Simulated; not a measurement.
# BH₂− (triplet): PBE0, B3LYP, r2SCAN0 over a scan of the distance B1–H2, 6-31++G**

How well do these functionals follow the top wave-function level for BH₂− (triplet) over a scan of the distance B1–H2?

Program: an electronic-structure code, Gaussian basis. Level of theory: 6-31++G**, all electrons in the functionals. These are calculated values, not measurements.

Plan: PBE0, B3LYP, r2SCAN0, at 0.989 Å; 1.098 Å; 1.209 Å; 1.360 Å; 1.497 Å; 1.664 Å; 1.919 Å; 2.264 Å; 2.654 Å; 3.342 Å; 4.205 Å.

16 further runs of the same task are left out: 3 for a known fault of the program, 13 that didn't finish.

### Step 1. What is computed

The geometry derives from a PBE0/def2-TZVPD stationary point (not a proven minimum). One bond is set to the value named and the two fragments are kept rigid.

3 atoms, charge -1, spin multiplicity 3.

Atoms are counted from 1 here; the program's logs count them from 0.

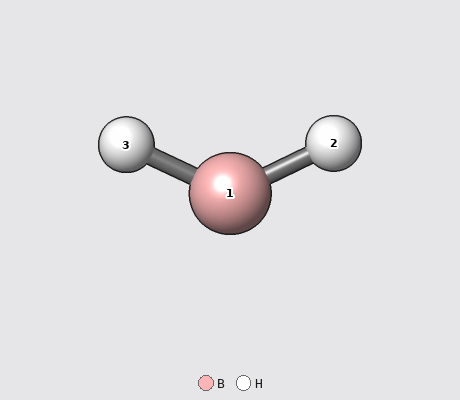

The geometry (boron pink, hydrogen white); atoms are numbered from 1 in the order of the file.

No dispersion term is added. B3LYP takes the VWN-RPA correlation.

The geometry shown and the zero of energy belong to the point 1.209 Å. The yardstick, FCI, and other wave-function levels (R restricted, U unrestricted, valence and pair active spaces) come from earlier runs.

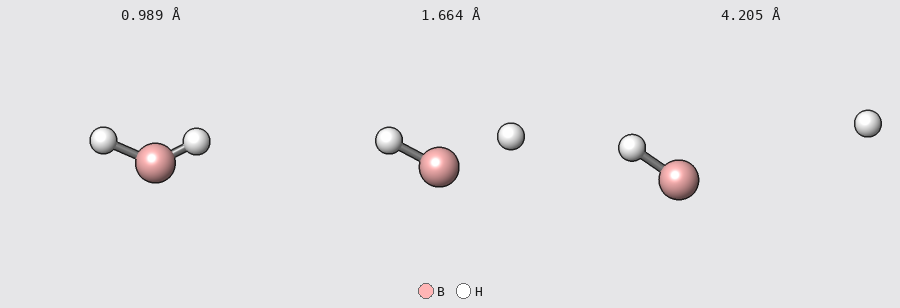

Three points of the scan; sticks are drawn by distance.

### Step 2. PBE0, 0.989 Å

in.yaml reads:

```yaml
crystal:
  periodic: [false, false, false]
  atoms:
    - {symbol: B, position_ang: [0.000000, -0.074440, -0.015608]}
    - {symbol: H, position_ang: [0.000000, 0.351782, -0.908052]}
    - {symbol: H, position_ang: [0.000000, 0.446644, 1.075465]}
basis:
  gaussian: {orbitals: "6-31++G**"}
total_charge: -1
magnetization: {spin_polarized: true, initial_magnetization: 2}
hamiltonian: {xc: {name: PBE0}}
output: {forces: true, orbitals: {seedname: orbitals}}
```

Command:

```sh
$ dft run in.yaml --threads 1 --pin off --events-out ev --progress --plain --max-ram 2393MiB
```

The program printed, shortened:

```text
Functional definition: PBE0
  name "PBE0"
  cite "Adamo & Barone, J. Chem. Phys. 110, 6158 (1999) doi:10.1063/1.478522"
  cite "Perdew, Burke & Ernzerhof, Phys. Rev. Lett. 77, 3865 (1996) doi:10.1103/PhysRevLett.77.3865"
  parent pbe
[...]
278 factors; integrals over basis functions are off by at most 1.2e-3 eV
[...]
mean field -704.01230113 eV, -25.8719748697 hartree, gradient 3.4e-5 eV, S^2 2.004006; 0 other end points of the search recorded, 0 dependent functions left out
[...]
reference -704.01232877 eV, -25.8719758855 hartree; 5, 3 occupied and 26, 28 virtual orbitals, 278 factors
Total energy: -704.01232877 eV, -25.8719758855 hartree
Atom 0 at     0.000000    -0.074440    -0.015608 Å, force     0.000000    -3.499759     8.039422 eV/Å
Atom 1 at     0.000000     0.351782    -0.908052 Å, force    -0.000000     3.649457    -8.105971 eV/Å
Atom 2 at     0.000000     0.446644     1.075465 Å, force    -0.000000    -0.149698     0.066549 eV/Å
Dipole moment:     0.000000     0.336029    -0.046324 e Å
```

It took 0.42 s on 1 thread of Arm Neoverse V2, shared host.

From the report: ⟨S²⟩ of the determinant 2.004 (pure triplet: 2.00).

### Step 3. PBE0, 1.098 Å

in.yaml reads:

```yaml
crystal:
  periodic: [false, false, false]
  atoms:
    - {symbol: B, position_ang: [0.000000, -0.078131, -0.007879]}
    - {symbol: H, position_ang: [0.000000, 0.395065, -0.998682]}
    - {symbol: H, position_ang: [0.000000, 0.442953, 1.083194]}
basis:
  gaussian: {orbitals: "6-31++G**"}
total_charge: -1
magnetization: {spin_polarized: true, initial_magnetization: 2}
hamiltonian: {xc: {name: PBE0}}
output: {orbitals: {seedname: orbitals}}
```

Same command.

The program printed, shortened:

```text
Functional definition: PBE0
  name "PBE0"
  cite "Adamo & Barone, J. Chem. Phys. 110, 6158 (1999) doi:10.1063/1.478522"
  cite "Perdew, Burke & Ernzerhof, Phys. Rev. Lett. 77, 3865 (1996) doi:10.1103/PhysRevLett.77.3865"
  parent pbe
[...]
301 factors; their error is unknown
[...]
mean field -704.64989321 eV, -25.8954059467 hartree, gradient 3.9e-5 eV, S^2 2.004226; 0 other end points of the search recorded, 0 dependent functions left out
reference -704.64992137 eV, -25.8954069816 hartree; 5, 3 occupied and 26, 28 virtual orbitals, 301 factors
Total energy: -704.64992137 eV, -25.8954069816 hartree
```

Run time: 0.39 s. Hardware: 1 thread of Arm Neoverse V2, shared host.

From the report: ⟨S²⟩ of the determinant 2.004 (pure triplet: 2.00).

### Step 4. PBE0, 1.209 Å

in.yaml reads:

```yaml
crystal:
  periodic: [false, false, false]
  atoms:
    - {symbol: B, position_ang: [0.000000, -0.081894, 0.000000]}
    - {symbol: H, position_ang: [0.000000, 0.439190, -1.091073]}
    - {symbol: H, position_ang: [0.000000, 0.439190, 1.091073]}
basis:
  gaussian: {orbitals: "6-31++G**"}
total_charge: -1
magnetization: {spin_polarized: true, initial_magnetization: 2}
hamiltonian: {xc: {name: PBE0}}
output: {orbitals: {seedname: orbitals}}
```

Launched as before.

The program printed, shortened:

```text
Functional definition: PBE0
  name "PBE0"
  cite "Adamo & Barone, J. Chem. Phys. 110, 6158 (1999) doi:10.1063/1.478522"
  cite "Perdew, Burke & Ernzerhof, Phys. Rev. Lett. 77, 3865 (1996) doi:10.1103/PhysRevLett.77.3865"
  parent pbe
[...]
301 factors; their error is unknown
[...]
mean field -704.81672278 eV, -25.9015368204 hartree, gradient 3.5e-5 eV, S^2 2.004485; 0 other end points of the search recorded, 0 dependent functions left out
reference -704.81675101 eV, -25.9015378576 hartree; 5, 3 occupied and 26, 28 virtual orbitals, 301 factors
Total energy: -704.81675101 eV, -25.9015378576 hartree
```

Wall time 0.39 s (1 thread of Arm Neoverse V2, shared host).

From the report: ⟨S²⟩ of the determinant 2.004 (pure triplet: 2.00).

### Step 5. PBE0, 1.360 Å

in.yaml reads:

```yaml
crystal:
  periodic: [false, false, false]
  atoms:
    - {symbol: B, position_ang: [0.000000, -0.087003, 0.010699]}
    - {symbol: H, position_ang: [0.000000, 0.499104, -1.216525]}
    - {symbol: H, position_ang: [0.000000, 0.434081, 1.101772]}
basis:
  gaussian: {orbitals: "6-31++G**"}
total_charge: -1
magnetization: {spin_polarized: true, initial_magnetization: 2}
hamiltonian: {xc: {name: PBE0}}
output: {orbitals: {seedname: orbitals}}
```

The command is unchanged.

The program printed, shortened:

```text
Functional definition: PBE0
  name "PBE0"
  cite "Adamo & Barone, J. Chem. Phys. 110, 6158 (1999) doi:10.1063/1.478522"
  cite "Perdew, Burke & Ernzerhof, Phys. Rev. Lett. 77, 3865 (1996) doi:10.1103/PhysRevLett.77.3865"
  parent pbe
[...]
301 factors; their error is unknown
[...]
mean field -704.62367843 eV, -25.8944425711 hartree, gradient 5.8e-5 eV, S^2 2.004855; 0 other end points of the search recorded, 0 dependent functions left out
reference -704.62370635 eV, -25.8944435972 hartree; 5, 3 occupied and 26, 28 virtual orbitals, 301 factors
Total energy: -704.62370635 eV, -25.8944435972 hartree
```

Run time: 0.39 s. Hardware: 1 thread of Arm Neoverse V2, shared host.

From the report: ⟨S²⟩ of the determinant 2.005 (pure triplet: 2.00).

From 1.209 Å: +18.6 kJ/mol.

### Step 6. PBE0, 1.497 Å

in.yaml reads:

```yaml
crystal:
  periodic: [false, false, false]
  atoms:
    - {symbol: B, position_ang: [0.000000, -0.091643, 0.020413]}
    - {symbol: H, position_ang: [0.000000, 0.553507, -1.330435]}
    - {symbol: H, position_ang: [0.000000, 0.429441, 1.111486]}
basis:
  gaussian: {orbitals: "6-31++G**"}
total_charge: -1
magnetization: {spin_polarized: true, initial_magnetization: 2}
hamiltonian: {xc: {name: PBE0}}
output: {orbitals: {seedname: orbitals}}
```

Launched as before.

The program printed, shortened:

```text
Functional definition: PBE0
  name "PBE0"
  cite "Adamo & Barone, J. Chem. Phys. 110, 6158 (1999) doi:10.1063/1.478522"
  cite "Perdew, Burke & Ernzerhof, Phys. Rev. Lett. 77, 3865 (1996) doi:10.1103/PhysRevLett.77.3865"
  parent pbe
[...]
301 factors; their error is unknown
[...]
mean field -704.25049302 eV, -25.8807282602 hartree, gradient 2.4e-5 eV, S^2 2.005143; 0 other end points of the search recorded, 0 dependent functions left out
reference -704.25052117 eV, -25.8807292949 hartree; 5, 3 occupied and 26, 28 virtual orbitals, 301 factors
Total energy: -704.25052117 eV, -25.8807292949 hartree
```

Run time: 0.36 s. Hardware: 1 thread of Arm Neoverse V2, shared host.

From the report: ⟨S²⟩ of the determinant 2.005 (pure triplet: 2.00).

From 1.209 Å: +54.6 kJ/mol.

The fields below are evaluated on a grid from the run's orbitals.

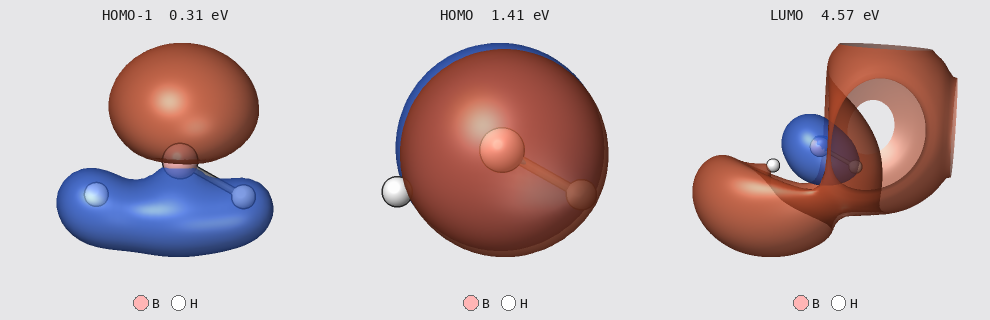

PBE0/6-31++G** orbitals (alpha spin) near the gap, drawn at the value that encloses 70 % of each; the two colours are the two signs. The LUMO is diffuse and is cut off by the edge of the grid.

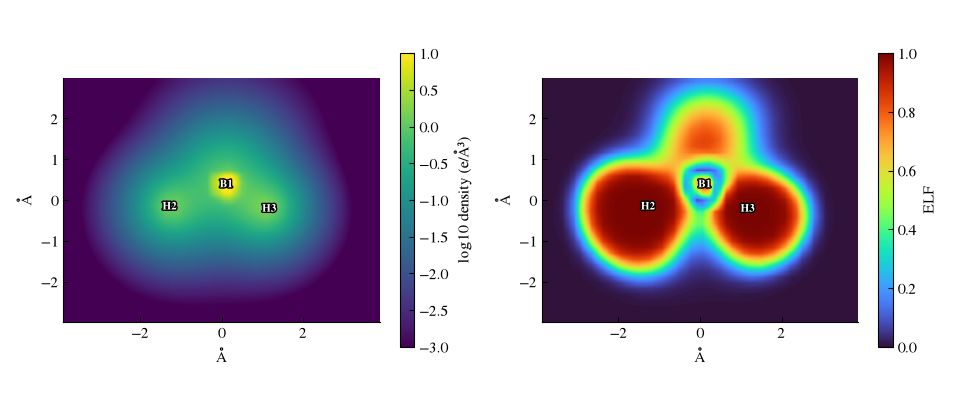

Density (left) and ELF (right) in a plane through or near 3 of the atoms.

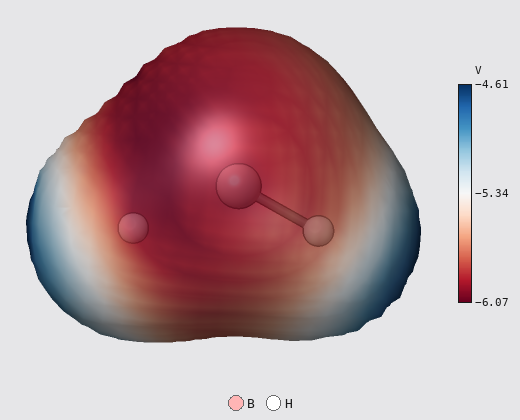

Electrostatic potential on the surface of density 0.002 e/bohr³; red is low, blue high. It runs from -6.07 to -4.61 V.

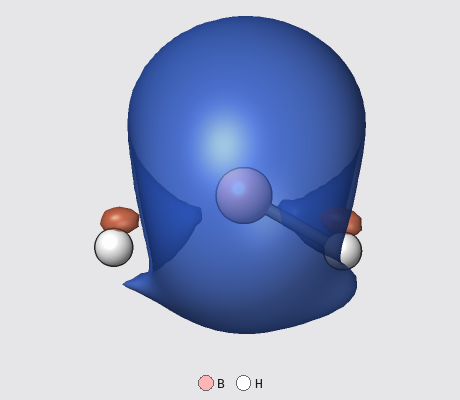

Spin density at ±0.02 e/Å³ (alpha excess blue, beta excess red).

### Step 7. PBE0, 1.664 Å

in.yaml reads:

```yaml
crystal:
  periodic: [false, false, false]
  atoms:
    - {symbol: B, position_ang: [0.000000, -0.097298, 0.032255]}
    - {symbol: H, position_ang: [0.000000, 0.619822, -1.469289]}
    - {symbol: H, position_ang: [0.000000, 0.423786, 1.123328]}
basis:
  gaussian: {orbitals: "6-31++G**"}
total_charge: -1
magnetization: {spin_polarized: true, initial_magnetization: 2}
hamiltonian: {xc: {name: PBE0}}
output: {forces: true, orbitals: {seedname: orbitals}}
```

Launched as before.

The program printed:

```text
Functional definition: PBE0
  name "PBE0"
  cite "Adamo & Barone, J. Chem. Phys. 110, 6158 (1999) doi:10.1063/1.478522"
  cite "Perdew, Burke & Ernzerhof, Phys. Rev. Lett. 77, 3865 (1996) doi:10.1103/PhysRevLett.77.3865"
  parent pbe
  parameter a = 0.25
  parameter kappa = 0.804
  parameter beta = 0.06672455060314922
  exchange = (1 - a)*pbe_x(kappa = kappa, mu = beta*pi^2/3) + a*exact_x
  correlation = pbe_c(beta = beta)
280 factors; integrals over basis functions are off by at most 1.2e-3 eV
mean field evaluation 1: about -703.3994 eV, gradient 4.7e0 eV
mean field evaluation 2: about -703.5485 eV, gradient 4.2e0 eV
mean field evaluation 4: about -703.7152 eV, gradient 2.0e-1 eV
mean field evaluation 8: about -703.7145 eV, gradient 9.6e-3 eV
mean field -703.71448978 eV, -25.8610305046 hartree, gradient 6.7e-5 eV, S^2 2.005284; 0 other end points of the search recorded, 0 dependent functions left out
the calculation of the forces begins
reference -703.71451816 eV, -25.8610315475 hartree; 5, 3 occupied and 26, 28 virtual orbitals, 280 factors
Total energy: -703.71451816 eV, -25.8610315475 hartree
Atom 0 at     0.000000    -0.097298     0.032255 Å, force    -0.000000     1.001692    -2.928025 eV/Å
Atom 1 at     0.000000     0.619822    -1.469289 Å, force     0.000000    -1.237942     3.013952 eV/Å
Atom 2 at     0.000000     0.423786     1.123328 Å, force     0.000000     0.236250    -0.085927 eV/Å
Dipole moment:     0.000000     0.133475     0.231357 e Å
```

Run time: 0.45 s. Hardware: 1 thread of Arm Neoverse V2, shared host.

From the report: ⟨S²⟩ of the determinant 2.005 (pure triplet: 2.00).

From 1.209 Å: +106.3 kJ/mol.

The fields below are evaluated on a grid from the run's orbitals.

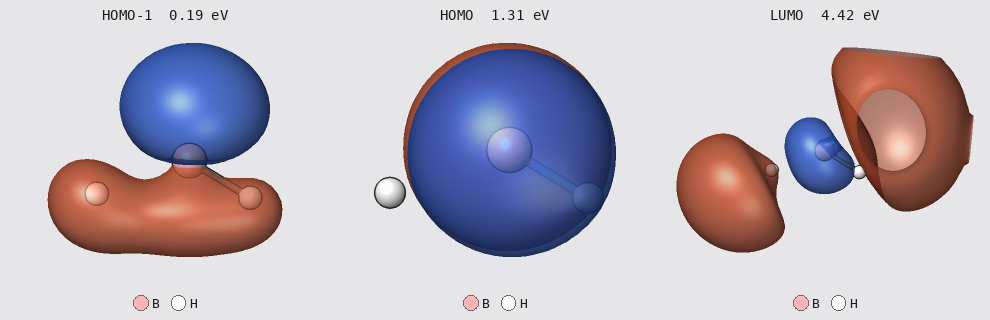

PBE0/6-31++G** orbitals (alpha spin) near the gap, drawn at the value that encloses 70 % of each; the two colours are the two signs. The LUMO is diffuse and is cut off by the edge of the grid.

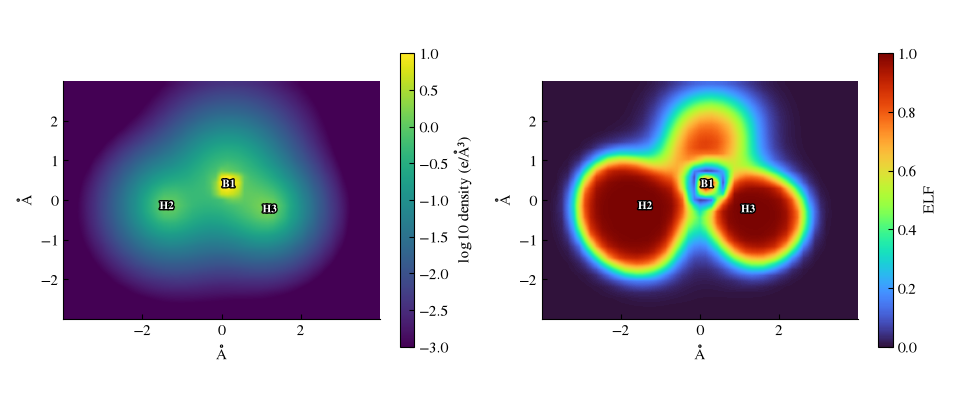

Density (left) and ELF (right) in a plane through or near 3 of the atoms.

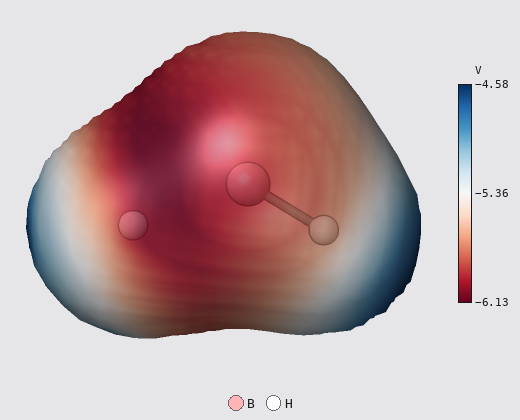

Electrostatic potential on the surface of density 0.002 e/bohr³; red is low, blue high. It runs from -6.13 to -4.58 V.

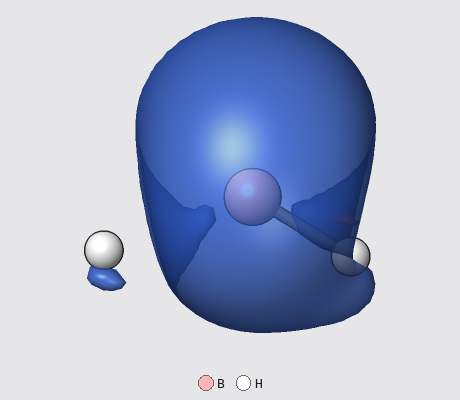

Spin density at ±0.02 e/Å³ (alpha excess blue, beta excess red).

### Step 8. PBE0, 1.919 Å

in.yaml reads:

```yaml
crystal:
  periodic: [false, false, false]
  atoms:
    - {symbol: B, position_ang: [0.000000, -0.105934, 0.050337]}
    - {symbol: H, position_ang: [0.000000, 0.721081, -1.681312]}
    - {symbol: H, position_ang: [0.000000, 0.415150, 1.141410]}
basis:
  gaussian: {orbitals: "6-31++G**"}
total_charge: -1
magnetization: {spin_polarized: true, initial_magnetization: 2}
hamiltonian: {xc: {name: PBE0}}
output: {orbitals: {seedname: orbitals}}
```

Same command.

The program printed, shortened:

```text
Functional definition: PBE0
  name "PBE0"
  cite "Adamo & Barone, J. Chem. Phys. 110, 6158 (1999) doi:10.1063/1.478522"
  cite "Perdew, Burke & Ernzerhof, Phys. Rev. Lett. 77, 3865 (1996) doi:10.1103/PhysRevLett.77.3865"
  parent pbe
[...]
301 factors; their error is unknown
[...]
mean field -702.93074943 eV, -25.8322285779 hartree, gradient 2.3e-5 eV, S^2 2.004610; 0 other end points of the search recorded, 0 dependent functions left out
reference -702.93077914 eV, -25.8322296699 hartree; 5, 3 occupied and 26, 28 virtual orbitals, 301 factors
Total energy: -702.93077914 eV, -25.8322296699 hartree
```

It took 0.42 s on 1 thread of Arm Neoverse V2, shared host.

From the report: ⟨S²⟩ of the determinant 2.005 (pure triplet: 2.00).

From 1.209 Å: +182.0 kJ/mol.

### Step 9. PBE0, 2.264 Å

in.yaml reads:

```yaml
crystal:
  periodic: [false, false, false]
  atoms:
    - {symbol: B, position_ang: [0.000000, -0.117618, 0.074800]}
    - {symbol: H, position_ang: [0.000000, 0.858080, -1.968166]}
    - {symbol: H, position_ang: [0.000000, 0.403466, 1.165873]}
basis:
  gaussian: {orbitals: "6-31++G**"}
total_charge: -1
magnetization: {spin_polarized: true, initial_magnetization: 2}
hamiltonian: {xc: {name: PBE0}}
output: {forces: true, orbitals: {seedname: orbitals}}
```

Launched as before.

The program printed:

```text
Functional definition: PBE0
  name "PBE0"
  cite "Adamo & Barone, J. Chem. Phys. 110, 6158 (1999) doi:10.1063/1.478522"
  cite "Perdew, Burke & Ernzerhof, Phys. Rev. Lett. 77, 3865 (1996) doi:10.1103/PhysRevLett.77.3865"
  parent pbe
  parameter a = 0.25
  parameter kappa = 0.804
  parameter beta = 0.06672455060314922
  exchange = (1 - a)*pbe_x(kappa = kappa, mu = beta*pi^2/3) + a*exact_x
  correlation = pbe_c(beta = beta)
277 factors; integrals over basis functions are off by at most 1.2e-3 eV
mean field evaluation 1: about -701.1561 eV, gradient 7.9e0 eV
mean field evaluation 2: about -699.6751 eV, gradient 1.5e1 eV
mean field evaluation 4: about -702.1120 eV, gradient 3.6e-1 eV
mean field evaluation 8: about -702.1153 eV, gradient 3.0e-2 eV
mean field evaluation 16: about -702.1155 eV, gradient 5.4e-5 eV
mean field -702.11547624 eV, -25.8022678410 hartree, gradient 5.4e-5 eV, S^2 2.004415; 3 other end points of the search recorded, 0 dependent functions left out
the calculation of the forces begins
reference -702.11550624 eV, -25.8022689435 hartree; 5, 3 occupied and 26, 28 virtual orbitals, 277 factors
Total energy: -702.11550624 eV, -25.8022689435 hartree
Atom 0 at     0.000000    -0.117618     0.074800 Å, force    -0.000000     0.290073    -1.781080 eV/Å
Atom 1 at     0.000000     0.858080    -1.968166 Å, force     0.000000    -0.659461     1.808535 eV/Å
Atom 2 at     0.000000     0.403466     1.165873 Å, force     0.000000     0.369389    -0.027455 eV/Å
Dipole moment:     0.000000    -0.141242     0.755156 e Å
```

Wall time 0.54 s (1 thread of Arm Neoverse V2, shared host).

From the report: ⟨S²⟩ of the determinant 2.004 (pure triplet: 2.00).

From 1.209 Å: +260.6 kJ/mol.

### Step 10. PBE0, 2.654 Å

in.yaml reads:

```yaml
crystal:
  periodic: [false, false, false]
  atoms:
    - {symbol: B, position_ang: [0.000000, -0.130825, 0.102454]}
    - {symbol: H, position_ang: [0.000000, 1.012947, -2.292436]}
    - {symbol: H, position_ang: [0.000000, 0.390259, 1.193527]}
basis:
  gaussian: {orbitals: "6-31++G**"}
total_charge: -1
magnetization: {spin_polarized: true, initial_magnetization: 2}
hamiltonian: {xc: {name: PBE0}}
output: {orbitals: {seedname: orbitals}}
```

Same command.

The program printed, shortened:

```text
Functional definition: PBE0
  name "PBE0"
  cite "Adamo & Barone, J. Chem. Phys. 110, 6158 (1999) doi:10.1063/1.478522"
  cite "Perdew, Burke & Ernzerhof, Phys. Rev. Lett. 77, 3865 (1996) doi:10.1103/PhysRevLett.77.3865"
  parent pbe
[...]
301 factors; their error is unknown
[...]
mean field -701.54755190 eV, -25.7813970063 hartree, gradient 1.1e-5 eV, S^2 2.049829; 3 other end points of the search recorded, 0 dependent functions left out
reference -701.54758165 eV, -25.7813980995 hartree; 5, 3 occupied and 26, 28 virtual orbitals, 301 factors
Total energy: -701.54758165 eV, -25.7813980995 hartree
```

Run time: 0.69 s. Hardware: 1 thread of Arm Neoverse V2, shared host.

From the report: ⟨S²⟩ of the determinant 2.050 (pure triplet: 2.00).

From 1.209 Å: +315.4 kJ/mol.

### Step 11. PBE0, 3.342 Å

in.yaml reads:

```yaml
crystal:
  periodic: [false, false, false]
  atoms:
    - {symbol: B, position_ang: [0.000000, -0.154124, 0.151239]}
    - {symbol: H, position_ang: [0.000000, 1.286150, -2.864482]}
    - {symbol: H, position_ang: [0.000000, 0.366960, 1.242312]}
basis:
  gaussian: {orbitals: "6-31++G**"}
total_charge: -1
magnetization: {spin_polarized: true, initial_magnetization: 2}
hamiltonian: {xc: {name: PBE0}}
output: {orbitals: {seedname: orbitals}}
```

The command is unchanged.

The program printed, shortened:

```text
Functional definition: PBE0
  name "PBE0"
  cite "Adamo & Barone, J. Chem. Phys. 110, 6158 (1999) doi:10.1063/1.478522"
  cite "Perdew, Burke & Ernzerhof, Phys. Rev. Lett. 77, 3865 (1996) doi:10.1103/PhysRevLett.77.3865"
  parent pbe
[...]
301 factors; their error is unknown
[...]
mean field -701.12256846 eV, -25.7657791529 hartree, gradient 6.3e-6 eV, S^2 2.101055; 5 other end points of the search recorded, 0 dependent functions left out
reference -701.12259938 eV, -25.7657802891 hartree; 5, 3 occupied and 26, 28 virtual orbitals, 301 factors
Total energy: -701.12259938 eV, -25.7657802891 hartree
```

Wall time 0.9 s (1 thread of Arm Neoverse V2, shared host).

From the report: ⟨S²⟩ of the determinant 2.101 (pure triplet: 2.00).

From 1.209 Å: +356.4 kJ/mol.

(Part 1 of 3 ends here.)
